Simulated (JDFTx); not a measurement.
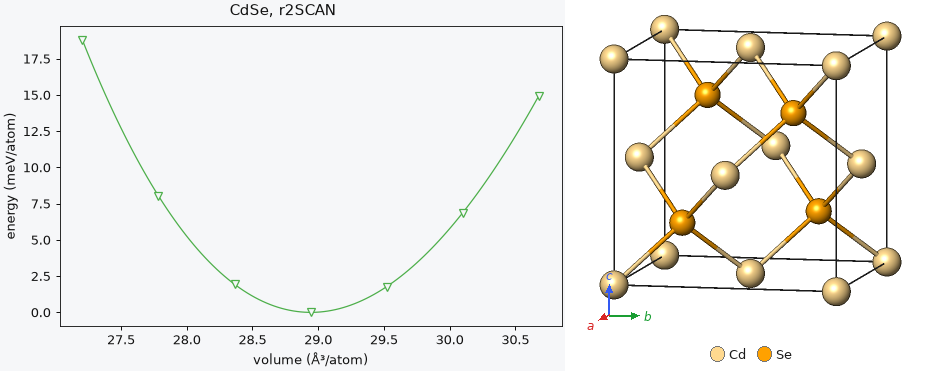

Plotted: energy against volume for CdSe, space group F-43m (No. 216). The conventional cell is drawn beside the plot.

Cell as given: a = 4.342 Å, b = 4.342 Å, c = 4.342 Å, α = 60.00°, β = 60.00°, γ = 60.00°; 2 atoms.

How it was computed, with JDFTx 1.7.0 (patched build): plane-wave DFT, no spin polarisation; energies at scaled volumes of the given cell, shape and fractions fixed, counted from the fit's minimum, third-order Birch-Murnaghan fit. Level: r2SCAN.

| setting | value |
| --- | --- |
| k mesh | 5×5×5 |
| occupations | Fermi–Dirac |
| smearing width | 0.05 eV |
| potentials | SG15 PBE 1.2 |
| wave cutoff | 1088 eV |
| density cutoff | 8708 eV |

Give the values behind the plot as a table.

```json
{"volume (Å³/atom)": "27.21", "energy (meV/atom)": "18.80"}
{"volume (Å³/atom)": "27.78", "energy (meV/atom)": "8.04"}
{"volume (Å³/atom)": "28.36", "energy (meV/atom)": "1.94"}
{"volume (Å³/atom)": "28.94", "energy (meV/atom)": "0.00"}
{"volume (Å³/atom)": "29.52", "energy (meV/atom)": "1.78"}
{"volume (Å³/atom)": "30.10", "energy (meV/atom)": "6.88"}
{"volume (Å³/atom)": "30.68", "energy (meV/atom)": "14.96"}
```

Limits of the calculation: coarse mesh; metagga forces on grid.
